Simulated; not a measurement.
**YS: one change and its effect**

System: YS (Imm2, 2 atoms in the cell).
Method of run A: DFT PBEsol, scalar-relativistic, plane waves, PAW, no spin polarisation.

The structure derives from an entry of the Crystallography Open Database. Text and figures count atoms from 1; the logs count them from 0 in places.

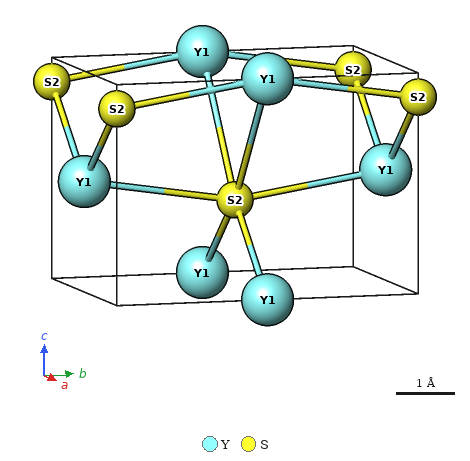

Fig. 1: The input geometry (ball-and-stick view of the cell 2 times as large as that of the calculation, set on its symmetry axes, seen slightly off an axis; atoms are numbered from 1 in the order of the input). An atom can appear more than once, as a periodic image. Near neighbours in the periodic cell (some may lie outside the picture): Y has 6 S at 2.46 to 3.06 Å; S has 6 Y at 2.46 to 3.06 Å.

The input, run A:
```yaml
crystal:
  lattice:
    - [0.0, 2.74365, 2.74365]
    - [2.74365, 0.0, 2.74365]
    - [2.74365, 2.74365, 0.0]
  atoms:
    - { symbol: "Y", position: [0.5, 0.5, 0.5] }
    - { symbol: S, position: [0.0, -0.1093433929, 0.0] }
basis:
  ecutwfc: 420
kpoints:
  mp_grid: { grid: [16, 16, 16] }
hamiltonian:
  xc: pbesol
scf:
  occupations: { method: gaussian, width: 0.15 }
output:
  forces: true
  stress: true
  eigenvalues: true
```

Launched with:
```bash
dft run input.yaml --threads 1 --pin off --max-ram 2560MiB --backend cpu --events-out ev --progress --plain --runs-dir out
```

Hardware: 1 thread of Arm Neoverse V1, 24 GiB of memory available, shared host.

Output, shortened to warnings, some set-up lines, iterations and results (run A):
```
Basis set: ecut = 420 eV, 869 PW (Γ), exchange–correlation on 54×54×54 points (8 copies of the dense FFT grid, shifted against one another)
Symmetry: 4 space group operations
k-points: 621 of 4096 (time reversal used)
Initial density: superposition of atomic densities (neutral atoms: chi_scale 0, normalization atom), corrected by the library's trained network
[...]
SCF iter   1: F=—  HF=-4683.597819 eV  |F-HF|=—  |Δ(HF+E_count)|=         —  Δρ=3.80e-3  dr2=7.81e-3  ethr=1.77e-3  ⟨swp⟩=6.0  Hψ=47290  notcnv=0
SCF iter   2: F=—  HF=-4683.594242 eV  |F-HF|=—  |Δ(HF+E_count)|=   3.58e-3  Δρ=2.17e-3  dr2=2.56e-3  ethr=4.59e-5  ⟨swp⟩=1.8  Hψ=15623  notcnv=0
SCF iter   3: F=—  HF=-4683.593710 eV  |F-HF|=—  |Δ(HF+E_count)|=   5.32e-4  Δρ=5.09e-4  dr2=1.10e-4  ethr=1.51e-5  ⟨swp⟩=2.0  Hψ=10694  notcnv=0
SCF iter   4: F=—  HF=-4683.593681 eV  |F-HF|=—  |Δ(HF+E_count)|=   2.94e-5  Δρ=1.67e-4  dr2=1.20e-5  ethr=6.45e-7  ⟨swp⟩=2.0  Hψ=10246  notcnv=0
SCF iter   5: F=—  HF=-4683.593666 eV  |F-HF|=—  |Δ(HF+E_count)|=   1.49e-5  Δρ=3.10e-5  dr2=5.18e-7  ethr=7.04e-8  ⟨swp⟩=2.3  Hψ=12792  notcnv=0
SCF iter   6: F=-4683.593666 eV  HF=-4683.593666 eV  |F-HF|=7.17e-9  |Δ(HF+E_count)|=   2.31e-8  Δρ=7.22e-6  dr2=2.36e-8  ethr=5.88e-10  ⟨swp⟩=5.6  Hψ=37224  notcnv=0
SCF 1 converged in 6 iterations: F = -4683.593666 eV  dr2 = 2.36e-8
SCF converged after 6 iterations
Free energy (F): -4683.593666 eV
Harris-Foulkes:  -4683.593666 eV  (|F-HF|=7.17e-9)
Internal energy: -4683.582887 eV  (E = F + TS)
E sigma→0 (E₀):  -4683.588276 eV
Entropy (-TS):   -0.010779 eV (-5.390 meV/atom)
Fermi energy:    12.180129 eV
--- Per-component energies (eV) ---
  E_band       = -77.195140
  E_kinetic    = 419.398249
  E_local      = -631.954143  (includes V_loc(G=0)·N_el)
  E_nonlocal   = 80.077860
  E_hartree    = 202.769385
  E_xc         = -271.444921
  E_vxc        = -290.378677  (∫ρ·V_xc dr)
  E_paw        = -3357.933617  (= ΣΔE_a)
  E_vpaw       = -59.877603  (= ΣTr[D̂ρ^β])
  E_aug_tail   = 0.000004  (compensation charges beyond the density's cutoff)
  E_ewald      = -1124.706426
  E_core_change = 0.210722  (= ΣΔE_core)
  E_smearing   = -0.010779  (= −TS)
  E_closure    = 0.000000  (closes the sum)
  Σ components = -4683.593666   (vs F -4683.593666, Δ=0.00e0)
--- Forces (eV/Å), atoms counted from 1 ---
  atom   1  Y     -2.27810545     0.00000000    -2.27810545
  atom   2  S      2.27808355     0.00000000     2.27808355
  max |Σ_I F_I| component: 2.19e-5 eV/Å
--- Stress (GPa, compression-positive) ---
       10.695544       0.000000      -3.759676
        0.000000      -2.647251       0.000000
       -3.759676       0.000000      10.695544
  P = ⅓ Tr σ = 6.2479 GPa (62.479 kbar)
```

The input of run B differs as follows (lines with − go, lines with + come):
```diff
-    - { symbol: S, position: [0.0, -0.1093433929, 0.0] }
+    - { symbol: S, position: [0.0273358482, -0.0820075447, -0.0273358482] }
```

Predict how the results change.

With the same functional and potentials, run B lies 118.8 meV per atom lower. The pressure goes from 6.25 to 3.56 GPa. The largest force goes from 3.222 to 2.716 eV/Å. The number of SCF iterations is the same. The irreducible k-points go from 621 to 1098. On the same kind of shared host run B took about 1.7 times as long.

Output, shortened to warnings, some set-up lines, iterations and results (run B):
```
Basis set: ecut = 420 eV, 869 PW (Γ), exchange–correlation on 54×54×54 points (8 copies of the dense FFT grid, shifted against one another)
Symmetry: 2 space group operations
k-points: 1098 of 4096 (time reversal used)
Initial density: superposition of atomic densities (neutral atoms: chi_scale 0, normalization atom), corrected by the library's trained network
[...]
SCF iter   1: F=—  HF=-4683.835717 eV  |F-HF|=—  |Δ(HF+E_count)|=         —  Δρ=3.67e-3  dr2=7.40e-3  ethr=1.77e-3  ⟨swp⟩=5.9  Hψ=82121  notcnv=0
SCF iter   2: F=—  HF=-4683.832002 eV  |F-HF|=—  |Δ(HF+E_count)|=   3.71e-3  Δρ=2.22e-3  dr2=2.87e-3  ethr=4.35e-5  ⟨swp⟩=1.9  Hψ=28070  notcnv=0
SCF iter   3: F=—  HF=-4683.831403 eV  |F-HF|=—  |Δ(HF+E_count)|=   5.99e-4  Δρ=7.73e-4  dr2=2.99e-4  ethr=1.69e-5  ⟨swp⟩=2.0  Hψ=19083  notcnv=0
SCF iter   4: F=—  HF=-4683.831312 eV  |F-HF|=—  |Δ(HF+E_count)|=   9.14e-5  Δρ=2.25e-4  dr2=1.89e-5  ethr=1.76e-6  ⟨swp⟩=2.0  Hψ=17740  notcnv=0
SCF iter   5: F=—  HF=-4683.831308 eV  |F-HF|=—  |Δ(HF+E_count)|=   3.42e-6  Δρ=3.46e-5  dr2=5.54e-7  ethr=1.11e-7  ⟨swp⟩=2.3  Hψ=19243  notcnv=0
SCF iter   6: F=-4683.831308 eV  HF=-4683.831308 eV  |F-HF|=1.07e-8  |Δ(HF+E_count)|=   2.70e-9  Δρ=7.91e-6  dr2=2.83e-8  ethr=5.88e-10  ⟨swp⟩=6.3  Hψ=67671  notcnv=0
SCF 1 converged in 6 iterations: F = -4683.831308 eV  dr2 = 2.83e-8
SCF converged after 6 iterations
Free energy (F): -4683.831308 eV
Harris-Foulkes:  -4683.831308 eV  (|F-HF|=1.07e-8)
Internal energy: -4683.820290 eV  (E = F + TS)
E sigma→0 (E₀):  -4683.825799 eV
Entropy (-TS):   -0.011018 eV (-5.509 meV/atom)
Fermi energy:    12.223758 eV
--- Per-component energies (eV) ---
  E_band       = -77.305274
  E_kinetic    = 418.369084
  E_local      = -625.315948  (includes V_loc(G=0)·N_el)
  E_nonlocal   = 79.906885
  E_hartree    = 199.776140
  E_xc         = -271.174876
  E_vxc        = -290.029361  (∫ρ·V_xc dr)
  E_paw        = -3357.855663  (= ΣΔE_a)
  E_vpaw       = -59.789138  (= ΣTr[D̂ρ^β])
  E_aug_tail   = 0.000004  (compensation charges beyond the density's cutoff)
  E_ewald      = -1127.736638
  E_core_change = 0.210722  (= ΣΔE_core)
  E_smearing   = -0.011018  (= −TS)
  E_closure    = 0.000000  (closes the sum)
  Σ components = -4683.831308   (vs F -4683.831308, Δ=0.00e0)
--- Forces (eV/Å), atoms counted from 1 ---
  atom   1  Y     -2.53252914     0.00000000    -0.98015239
  atom   2  S      2.53249741     0.00000000     0.98013672
  max |Σ_I F_I| component: 3.17e-5 eV/Å
--- Stress (GPa, compression-positive) ---
       11.657271       0.000000      -1.764686
        0.000000      -2.173438       0.000000
       -1.764686       0.000000       1.193275
  P = ⅓ Tr σ = 3.5590 GPa (35.590 kbar)
```

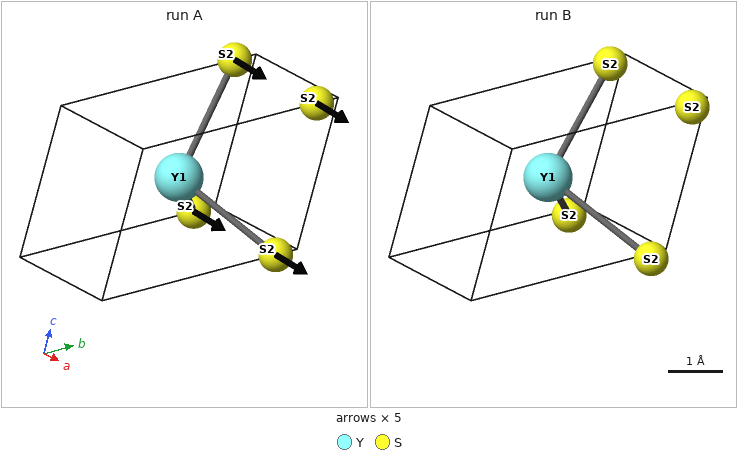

Fig. 2: The two input geometries at one scale (ball-and-stick view of the cell of the calculation, seen slightly off an axis). The black arrows on the first give the shifts of the atoms relative to the cell, magnified 5 times. The atom that moves furthest is S2 (0.15 Å). Y stays in place. The cell stays as it was. Among the contacts that change: Y1–S2 3.058 → 2.909 Å.

The two runs side by side:

| quantity | run A | run B |
| --- | --- | --- |
| outcome | converged | converged |
| free energy per atom (eV) | −2341.7968 | −2341.9157 |
| energy per atom, smearing taken to zero (eV) | −2341.7941 | −2341.9129 |
| gap on the mesh (eV) | 0.00 | 0.00 |
| pressure (GPa) | 6.25 | 3.56 |
| largest force (eV/Å) | 3.222 | 2.716 |
| SCF iterations | 6 | 6 |
| irreducible k-points | 621 | 1098 |
| plane waves at Γ | 869 | 869 |
| wall time (shared host) | 27 s | 48 s |

For both runs: The cell holds an odd number of electrons but the run has no spin polarisation, so a band is left half filled.
